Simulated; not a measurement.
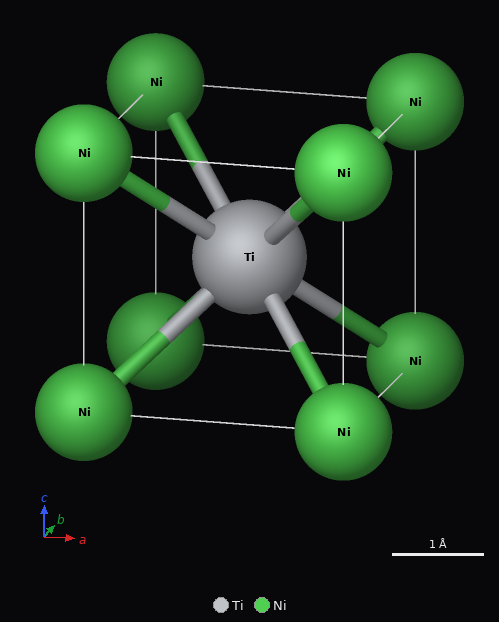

The structure (ball-and-stick view of the cell of the calculation, seen slightly off an axis). Near neighbours in the crystal (not all of them lie inside the picture): Ti has 8 Ni at 2.59 Å; Ni has 8 Ti at 2.59 Å.

# Single-point calculation of TiNi

TiNi (Pm-3m, 2 atoms in the cell), computed with DFT, LDA, PAW with the program's default frozen-core files, scalar-relativistic, spin-polarised.

The structure derives from a Materials Project entry. It belongs to a series of runs on one base structure; here: collinear moments, PAW files.

Input
```yaml
crystal:
  lattice:
    - [2.98806613, 0.0, 0.0]
    - [0.0, 2.98806613, 0.0]
    - [0.0, 0.0, 2.98806613]
  atoms:
    - { symbol: Ti, position: [0.5, 0.5, 0.5], spin: 1.0 }
    - { symbol: Ni, position: [0.0, 0.0, 0.0], spin: 1.5 }
magnetization:
  spin_polarized: true
kpoints:
  mp_grid: { grid: [10, 10, 10] }
scf:
  occupations: { method: fermi_dirac, width: 0.05 }
  lower_state_search: "off"
hamiltonian:
  xc: lda
  pseudopotentials: { kind: paw }
output:
  forces: true
  stress: true
  eigenvalues: true
  write_density: true
  write_potential: true
  elf: true
  volumetric_format: npy
```

Machine: 2 threads of Intel Xeon @ 2.50GHz (Skylake/Cascade Lake), 64 GiB of memory available, shared host.

Run as:
```bash
dft run input.yaml --threads 2 --pin off --max-ram 3072MiB --backend cpu --events-out ev --progress --plain --runs-dir out
```

What the program printed
```
Engine: dft, x86_64-unknown-linux-gnu
Pseudopotentials: kind: paw
Pseudopotential: Ti, paw, valence charge 12, recommended cutoff 420 eV (normal), Ti.paw
Pseudopotential: Ni, paw, valence charge 18, recommended cutoff 420 eV (normal), Ni.paw
Functional definition: SPW92
  exchange = slater_x
  correlation = pw_c
Crystal: 2 atoms, lattice volume = 26.679 Å³
Basis set: ecut = 420 eV, 485 PW (Γ)
Bands: 21, of which v1, the nominal top of the filled ones, is band 15 counted from 1 (14 counted from 0)
Symmetry: 48 space group operations
Space group: Pm-3m (ITA 221), of the structure as read, at distance tolerance 3.0e-5 Å
Magnetic group: BNS 221.92 (UNI 1594), of the structure as read, at distance tolerance 3.0e-5 Å
k-points: 56 of 1000
Non-local potential: Ti, projectors of the file, l = 0: 3, l = 1: 2, l = 2: 3, l = 3: 1
Non-local potential: Ni, projectors of the file, l = 0: 3, l = 1: 2, l = 2: 3, l = 3: 1
PAW form: soft (Blöchl's): semilocal exchange-correlation on the pseudo side does not see the compensation charge
PAW frozen core: Ti, regenerated for the run's functional, and the local potential with it (the file was generated under x = pbe(κ = 0.804, μ = 0.2195149727645171), c = pbe(β = 0.06672455060314922))
PAW frozen core: Ni, regenerated for the run's functional, and the local potential with it (the file was generated under x = pbe(κ = 0.804, μ = 0.2195149727645171), c = pbe(β = 0.06672455060314922))
PAW one-centre angular grid: Ti, 590 points (default); XC on 64 Gauss nodes
PAW one-centre angular grid: Ni, 590 points (default); XC on 64 Gauss nodes
Initial density: superposition of atomic densities (chi_scale 0.1, normalization cell)
Starting moments: Σ|m| = 2.5 μB on 2 of 2 sites
Initial wavefunctions: pseudopotential atomic-orbital guess
Functional: x = slater, c = lda
SCF iter   1: F=—  HF=-8225.032415 eV  |F-HF|=—  |Δ(HF+E_count)|=         —  Δρ=1.62e-1 (↑1.04e-1 ↓1.62e-1)  dr2=7.73e0  dr2_m=3.13e0  M=0.541 μB ∫|m|=0.541 μB  β_m=0.30  ethr=3.10e-3  ⟨swp⟩=3.7  Hψ=8658  notcnv=0
preconditioner: auto → none  [metal: Δε(μ)=0.013 eV  Ē_g=7.137 eV  σ=0.050 eV  W_gap=0.06  n_scr=6 (ndim 8)  ℏωp=26.9 eV  f_vac=0.000  D(μ)=1.28/eV (n_scr^D=6)  sad-step TF]
SCF iter   2: F=—  HF=-8224.539085 eV  |F-HF|=—  |Δ(HF+E_count)|=   4.93e-1  Δρ=1.03e-1 (↑1.03e-1 ↓3.22e-2)  dr2=1.85e0  dr2_m=6.28e-1  M=0.989 μB ∫|m|=0.990 μB  β_m=0.30  ethr=3.10e-3  ⟨swp⟩=3.0  Hψ=4895  notcnv=0  defer=83
SCF iter   3: F=—  HF=-8224.341775 eV  |F-HF|=—  |Δ(HF+E_count)|=   1.97e-1  Δρ=8.71e-2 (↑4.33e-2 ↓8.71e-2)  dr2=1.08e0  dr2_m=9.32e-1  M=0.615 μB ∫|m|=0.617 μB  β_m=0.30  ethr=3.10e-3  ⟨swp⟩=2.1  Hψ=4433  notcnv=0  defer=56
SCF iter   4: F=—  HF=-8224.313633 eV  |F-HF|=—  |Δ(HF+E_count)|=   2.81e-2  Δρ=4.24e-2 (↑4.24e-2 ↓3.77e-2)  dr2=2.47e-2  dr2_m=3.82e-1  M=0.664 μB ∫|m|=0.665 μB  β_m=0.30  ethr=3.10e-3  ⟨swp⟩=2.1  Hψ=3478  notcnv=0  defer=49
SCF iter   5: F=—  HF=-8224.351105 eV  |F-HF|=—  |Δ(HF+E_count)|=   3.75e-2  Δρ=4.68e-2 (↑3.35e-2 ↓4.68e-2)  dr2=1.35e-1  dr2_m=3.75e-1  M=0.464 μB ∫|m|=0.467 μB  β_m=0.30  ethr=8.22e-5  ⟨swp⟩=2.7  Hψ=4761  notcnv=0  defer=47
SCF iter   6: F=—  HF=-8224.365353 eV  |F-HF|=—  |Δ(HF+E_count)|=   1.42e-2  Δρ=3.18e-2 (↑3.18e-2 ↓2.83e-2)  dr2=5.45e-3  dr2_m=2.20e-1  M=0.419 μB ∫|m|=0.422 μB  β_m=0.30  ethr=8.22e-5  ⟨swp⟩=2.2  Hψ=3773  notcnv=0  defer=47
SCF iter   7: F=—  HF=-8224.381935 eV  |F-HF|=—  |Δ(HF+E_count)|=   1.66e-2  Δρ=2.63e-2 (↑2.63e-2 ↓2.59e-2)  dr2=1.62e-4  dr2_m=1.67e-1  M=0.334 μB ∫|m|=0.338 μB  β_m=0.30  ethr=1.82e-5  ⟨swp⟩=1.7  Hψ=2803  notcnv=0  defer=47
SCF iter   8: F=—  HF=-8224.394559 eV  |F-HF|=—  |Δ(HF+E_count)|=   1.26e-2  Δρ=2.28e-2 (↑2.28e-2 ↓2.04e-2)  dr2=3.77e-3  dr2_m=1.14e-1  M=0.281 μB ∫|m|=0.284 μB  β_m=0.30  ethr=5.41e-7  ⟨swp⟩=2.0  Hψ=4021  notcnv=0  defer=47
SCF iter   9: F=—  HF=-8224.402648 eV  |F-HF|=—  |Δ(HF+E_count)|=   8.09e-3  Δρ=1.84e-2 (↑1.79e-2 ↓1.84e-2)  dr2=1.43e-4  dr2_m=8.09e-2  M=0.232 μB ∫|m|=0.236 μB  β_m=0.30  ethr=5.41e-7  ⟨swp⟩=2.2  Hψ=4046  notcnv=0  defer=47
SCF iter  10: F=—  HF=-8224.408504 eV  |F-HF|=—  |Δ(HF+E_count)|=   5.86e-3  Δρ=1.51e-2 (↑1.48e-2 ↓1.51e-2)  dr2=8.55e-5  dr2_m=5.49e-2  M=0.197 μB ∫|m|=0.200 μB  β_m=0.30  ethr=4.76e-7  ⟨swp⟩=2.1  Hψ=3823  notcnv=0  defer=46
Mixer restart at iter 10: flushing history
spin-set hold released at iteration 10 (site moments contracting): the magnetisation degrees of freedom join the quasi-Newton model from the next iteration; the mixer history was flushed
SCF iter  11: F=—  HF=-8224.412523 eV  |F-HF|=—  |Δ(HF+E_count)|=   4.02e-3  Δρ=1.29e-2 (↑1.29e-2 ↓1.17e-2)  dr2=5.28e-4  dr2_m=3.70e-2  M=0.168 μB ∫|m|=0.171 μB  β_m=0.51  ethr=2.85e-7  ⟨swp⟩=2.0  Hψ=3725  notcnv=0  defer=45
SCF iter  12: F=—  HF=-8224.472581 eV  |F-HF|=—  |Δ(HF+E_count)|=   6.01e-2  Δρ=3.02e-2 (↑2.41e-2 ↓3.02e-2)  dr2=6.71e-1  dr2_m=4.13e-3  M=0.068 μB ∫|m|=0.069 μB  β_m=0.15  ethr=2.85e-7  ⟨swp⟩=4.0  Hψ=6850  notcnv=0  defer=43  recentre
SCF iter  13: F=—  HF=-8224.418000 eV  |F-HF|=—  |Δ(HF+E_count)|=   5.46e-2  Δρ=7.33e-3 (↑7.33e-3 ↓7.30e-3)  dr2=2.78e-6  dr2_m=1.31e-2  M=0.111 μB ∫|m|=0.112 μB  β_m=0.45  ethr=2.85e-7  ⟨swp⟩=3.3  Hψ=6778  notcnv=0  defer=36
SCF iter  14: F=—  HF=-8224.421292 eV  |F-HF|=—  |Δ(HF+E_count)|=   3.29e-3  Δρ=6.42e-4 (↑5.27e-4 ↓6.42e-4)  dr2=2.80e-5  dr2_m=7.91e-5  M=0.018 μB ∫|m|=0.019 μB  β_m=0.72  ethr=9.25e-9  ⟨swp⟩=3.2  Hψ=5764  notcnv=0  defer=36
SCF iter  15: F=—  HF=-8224.421361 eV  |F-HF|=—  |Δ(HF+E_count)|=   6.85e-5  Δρ=3.90e-4 (↑3.90e-4 ↓2.86e-4)  dr2=8.33e-6  dr2_m=2.63e-5  M=0.010 μB ∫|m|=0.011 μB  β_m=0.86  ethr=9.25e-9  ⟨swp⟩=2.2  Hψ=3944  notcnv=0  defer=36
SCF iter  16: F=—  HF=-8224.421393 eV  |F-HF|=—  |Δ(HF+E_count)|=   3.26e-5  Δρ=3.59e-4 (↑1.53e-4 ↓3.59e-4)  dr2=4.65e-5  dr2_m=8.11e-6  M=0.006 μB ∫|m|=0.006 μB  β_m=0.80  ethr=9.25e-9  ⟨swp⟩=2.5  Hψ=4284  notcnv=0  defer=36
SCF iter  17: F=—  HF=-8224.421388 eV  |F-HF|=—  |Δ(HF+E_count)|=   5.73e-6  Δρ=7.70e-5 (↑7.70e-5 ↓6.19e-5)  dr2=8.77e-7  dr2_m=9.75e-7  M=0.001 μB ∫|m|=0.002 μB  β_m=0.90  ethr=9.25e-9  ⟨swp⟩=2.2  Hψ=4164  notcnv=0  defer=36
SCF iter  18: F=—  HF=-8224.421388 eV  |F-HF|=—  |Δ(HF+E_count)|=   4.91e-7  Δρ=1.84e-5 (↑1.84e-5 ↓1.04e-5)  dr2=1.56e-7  dr2_m=1.61e-8  M=0.000 μB ∫|m|=0.000 μB  β_m=0.95  ethr=2.92e-9  ⟨swp⟩=2.2  Hψ=3481  notcnv=0  defer=36
iter 19 did not close the SCF: its close was put off for a magnetic moment that had not settled (scf_convergence_deferred on its scf_iter line)
SCF iter  19: F=-8224.421388 eV  HF=-8224.421388 eV  |F-HF|=2.02e-9  |Δ(HF+E_count)|=   6.16e-9  Δρ=1.82e-6 (↑1.31e-6 ↓1.82e-6)  dr2=2.44e-9  dr2_m=8.02e-11  M=0.000 μB ∫|m|=0.000 μB  β_m=0.96  ethr=3.33e-10  ⟨swp⟩=8.2  Hψ=13201  notcnv=0
SCF iter  20: F=-8224.421388 eV  HF=-8224.421388 eV  |F-HF|=1.07e-9  |Δ(HF+E_count)|=  1.09e-11  Δρ=1.17e-6 (↑1.08e-6 ↓1.17e-6)  dr2=1.03e-9  dr2_m=2.85e-12  M=0.000 μB ∫|m|=0.000 μB  ethr=8.15e-12  ⟨swp⟩=4.1  Hψ=10184  notcnv=0
WARN: the starting moments were not kept: the SCF closed with an absolute magnetisation of 3.5e-6 μB, where they sum to 2.5 μB in size (2 sites). That is at most 0.1 of that sum. Measured as dr2_m measures the in/out step, that magnetisation stands 3.1e-12 eV from none, at or under the dr2_threshold of 1.0e-7 eV: it is no larger than a step whose dr2_m would equal this threshold. The system may hold no moment; this SCF shows only that its start led to no more than that. To try another start: raise the starting moments (crystal.atoms[].spin, magnetization.per_species, magnetization.initial_magnetization, or on a non-collinear deck that types none of these the spinor_matrix: blocks that start its atoms; where the total moment is fixed, keep their sum and leave initial_magnetization as it is; typed ones take the place of any that the run laid by itself, positive ones on a crystal's lanthanoids without a Hubbard term where scf.initial_density.shell_occupations: [] is typed) or, if the notice of its spin-set hold's release reads "site moments contracting" or "site moments show no strong build", lengthen the hold (scf.mixing.spin_hold: { on: { confirm: 4 } }). Each may lead to a state that holds a moment. A second SCF, from the converged charge density, with the starting moments and any scf.initial_density.shell_occupations laid on it anew, would have followed, and was not run: the deck does not ask for one (magnetization.retry_lost_moments is false, the default). To let it run, set magnetization.retry_lost_moments: true and run the deck again, where that key's refused combinations let it; where memory then withholds it, that run's warning says so.
SCF 1 converged in 20 iterations: F = -8224.421388 eV  dr2 = 1.03e-9
  greatest PAW one-centre occupation: 1.001 electrons in one spin orbital (limit 2), on the Ni atom at site 1 (counted from 0), in its partial waves of l = 1
```

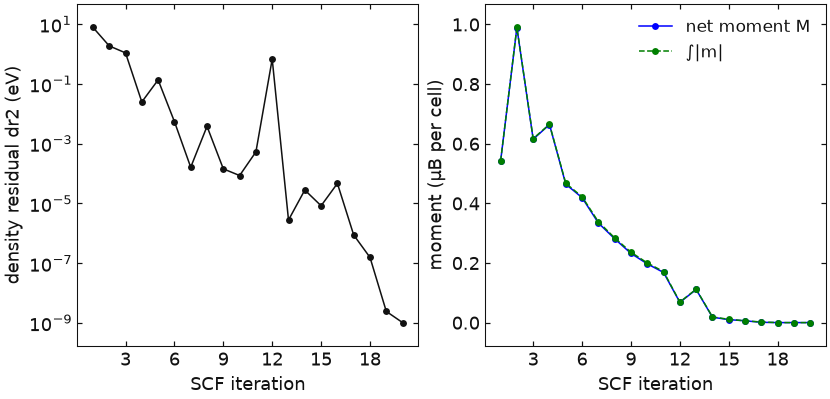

Convergence of the self-consistent field: density residual dr2 and magnetic moment against the SCF iteration. The residual falls unevenly and jumps up by a factor of two or more 6 times on the way down. The net moment goes from 0.5 to 0.0 μB per cell, and ∫|m| falls to zero.

```
SCF converged after 20 iterations
Magnetization: 0.0000 μB (15.0000 up, 15.0000 down)
Absolute magnetization: 0.0000 μB (∫|ρ↑−ρ↓|, with the PAW one-centre terms)
Spin contamination: 0.0000 ħ² per cell (⟨S²⟩ above its minimum at these occupations)
Per-site moments (μB) at R_I (Å): [(2.063180673595918e-6, 1.0674432354167402), (1.0698382821063213e-8, 1.0674432354167402)]
Free energy (F): -8224.421388 eV
Harris-Foulkes:  -8224.421388 eV  (|F-HF|=1.07e-9)
Internal energy: -8224.401178 eV  (E = F + TS)
E sigma→0 (E₀):  -8224.411283 eV
Entropy (-TS):   -0.020210 eV (-10.105 meV/atom)
Fermi energy:    16.127525 eV
--- Per-component energies (eV) ---
  E_band       = -450.715534
  E_kinetic    = 556.846158
  E_local      = -4577.305841  (includes V_loc(G=0)·N_el)
  E_nonlocal   = 647.750103
  E_hartree    = 1924.611810
  E_xc         = -182.226700
  E_vxc        = -232.418081  (∫ρ·V_xc dr)
  E_paw        = -2560.588433  (= ΣΔE_a)
  E_vpaw       = -694.814100  (= ΣTr[D̂ρ^β])
  E_aug_tail   = 0.000534  (compensation charges beyond the density's cutoff)
  E_ewald      = -4034.248881
  E_core_change = 0.760071  (= ΣΔE_core)
  E_smearing   = -0.020210  (= −TS)
  E_closure    = -0.000000  (closes the sum)
  Σ components = -8224.421388   (vs F -8224.421388, Δ=0.00e0)
--- Forces (eV/Å), atoms counted from 1 ---
  atom   1  Ti     0.00000000     0.00000000     0.00000000
  atom   2  Ni    -0.00000000     0.00000000     0.00000000
  max |Σ_I F_I| component: 3.58e-29 eV/Å
--- Stress (GPa, compression-positive) ---
       -8.709529       0.000000       0.000000
        0.000000      -8.709529       0.000000
        0.000000       0.000000      -8.709529
  P = ⅓ Tr σ = -8.7095 GPa (-87.095 kbar)
--- Band table (eV; the first three rows and the last of 112) ---
  k-point 0 ↑: bands = ["-86.6059", "-47.4210", "-47.4210", "-47.4210", "-40.4546", "-16.8636", "-16.8636", "-16.8636", "8.3064", "12.1989", "12.1989", "14.1041", "14.1041", "14.1041", "16.5490", "16.5490", "18.7041", "18.7041", "18.7041", "24.7709", "24.7709"]
  k-point 1 ↑: bands = ["-86.6058", "-47.4225", "-47.4208", "-47.4208", "-40.4512", "-16.8935", "-16.8614", "-16.8614", "8.5026", "12.2779", "12.2800", "14.0911", "14.0911", "14.1317", "16.4661", "16.5810", "18.4479", "18.4479", "18.6709", "23.8575", "25.2212"]
  k-point 2 ↑: bands = ["-86.6056", "-47.4265", "-47.4205", "-47.4205", "-40.4425", "-16.9712", "-16.8557", "-16.8557", "9.0711", "12.4812", "12.5036", "14.0599", "14.0599", "14.2062", "16.2292", "16.6122", "17.8768", "17.8768", "18.5818", "22.1300", "26.3788"]
  k-point 55 ↓: bands = ["-86.6034", "-47.4328", "-47.4328", "-47.4328", "-40.3606", "-17.0923", "-17.0923", "-17.0923", "13.2817", "13.2817", "13.2817", "13.9493", "13.9493", "13.9493", "14.8460", "14.8460", "19.2227", "19.2227", "22.1632", "24.1821", "24.1821"]
```

File rho_z.tsv
```
# z_ang	rho[e/angstrom^3]	rho_spin[e/angstrom^3]
# format = dft-planar-average/11
# lattice	2.988066130	0.000000000	0.000000000
# lattice	0.000000000	2.988066130	0.000000000
# lattice	0.000000000	0.000000000	2.988066130
# sites	2
# site	22	1.494033065	1.494033065	1.494033065
# site	28	0.000000000	0.000000000	0.000000000
0.000000	2.817059e0	1.384032e-7
0.149403	2.391850e0	8.854783e-8
0.298807	1.533768e0	7.915298e-8
0.448210	8.562228e-1	1.565683e-7
0.597613	5.157247e-1	2.196985e-7
0.747017	4.214335e-1	2.602809e-7
0.896420	5.115237e-1	3.063665e-7
1.045823	7.391158e-1	3.644597e-7
1.195226	1.009955e0	4.002384e-7
1.344630	1.213764e0	4.015302e-7
1.494033	1.285769e0	3.934579e-7
1.643436	1.213764e0	4.015302e-7
1.792840	1.009955e0	4.002384e-7
1.942243	7.391158e-1	3.644597e-7
2.091646	5.115237e-1	3.063665e-7
2.241050	4.214335e-1	2.602809e-7
2.390453	5.157247e-1	2.196985e-7
2.539856	8.562228e-1	1.565683e-7
2.689260	1.533768e0	7.915298e-8
2.838663	2.391850e0	8.854783e-8
```

File v_z.tsv
```
# z_ang	v_es[eV]	v_tot_up[eV]	v_tot_dn[eV]
# format = dft-planar-average/11
# xc	lda
# density_cutoff_ev	1680
# datasets	Ti=:simpson_from_first_knot:soft:shift=-1856575	Ni=:simpson_from_first_knot:soft:shift=-2658411
# lattice	2.988066130	0.000000000	0.000000000
# lattice	0.000000000	2.988066130	0.000000000
# lattice	0.000000000	0.000000000	2.988066130
# sites	2
# site	22	1.494033065	1.494033065	1.494033065
# site	28	0.000000000	0.000000000	0.000000000
0.000000	4.170197e0	-8.601624e0	-8.601622e0
0.149403	4.654350e0	-8.008739e0	-8.008737e0
0.298807	5.979011e0	-6.400398e0	-6.400395e0
0.448210	7.801550e0	-4.225402e0	-4.225399e0
0.597613	9.334002e0	-2.411374e0	-2.411371e0
0.747017	9.867579e0	-1.795324e0	-1.795321e0
0.896420	9.283961e0	-2.528908e0	-2.528904e0
1.045823	8.004467e0	-4.098541e0	-4.098537e0
1.195226	6.782585e0	-5.606516e0	-5.606512e0
1.344630	5.970774e0	-6.601459e0	-6.601456e0
1.494033	5.687104e0	-6.943939e0	-6.943936e0
1.643436	5.970774e0	-6.601459e0	-6.601456e0
1.792840	6.782585e0	-5.606516e0	-5.606512e0
1.942243	8.004467e0	-4.098541e0	-4.098537e0
2.091646	9.283961e0	-2.528908e0	-2.528904e0
2.241050	9.867579e0	-1.795324e0	-1.795321e0
2.390453	9.334002e0	-2.411374e0	-2.411371e0
2.539856	7.801550e0	-4.225402e0	-4.225399e0
2.689260	5.979011e0	-6.400398e0	-6.400395e0
2.838663	4.654350e0	-8.008739e0	-8.008737e0
```

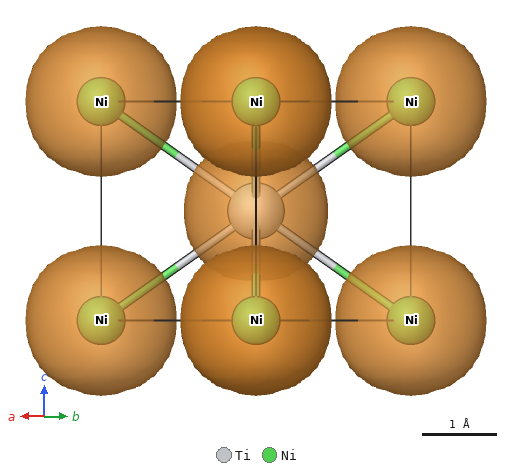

Isosurface of the valence electron density at 0.4 e/Å³ (orange), seen along [110]. Sticks mark near contacts. The outline is the cell set on symmetry axes. At this value the density breaks into separate islands; it holds about 85 % of the electrons treated as valence (semicore included). It is pinched off along the Ti–Ni (2.59 Å) contacts. On the grid the lowest density along these lines, outside the cores, is 0.28 e/Å³ (Ti–Ni, 2.59 Å). Core electrons are frozen (PAW), so the fields are smoothed inside the atomic spheres.

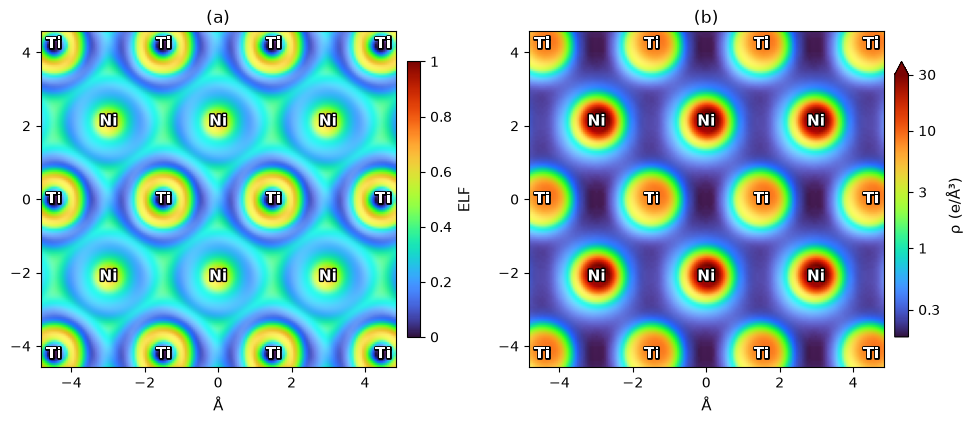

(a) ELF; (b) valence electron density on the (110) plane of the conventional cell. The plane passes through Ti and Ni nuclei. Ti–Ni (2.59 Å): the density is about 0.28 e/Å³ at the midpoint; the ELF is about 0.25 at the midpoint; no shared electron pair. Away from the nuclei the density in this plane falls to 0.18 e/Å³ at its lowest. The strong features right at Ti and Ni lie inside the PAW spheres (semicore, d or f shells) and say nothing about bonding.

Results in brief

| quantity | value |
| --- | --- |
| outcome | converged |
| space group (tolerance 0.01 Å) | Pm-3m (221) |
| electrons treated | 30 |
| free energy | −8224.4214 eV |
| Fermi energy | 16.128 eV |
| net moment of the cell | 0.00 μB |
| integrated absolute moment | 0.00 μB |
| pressure | −8.71 GPa |
| largest force (length of the vector) | under 0.001 eV/Å |
| wall time | 4.3 s (CPU time 7.8 s) |
| peak memory | 0.39 GiB |

Notes

The program warns: some starting moments were not kept. The cell is under a tension of 8.7 GPa at this level, so it is not at its equilibrium volume.
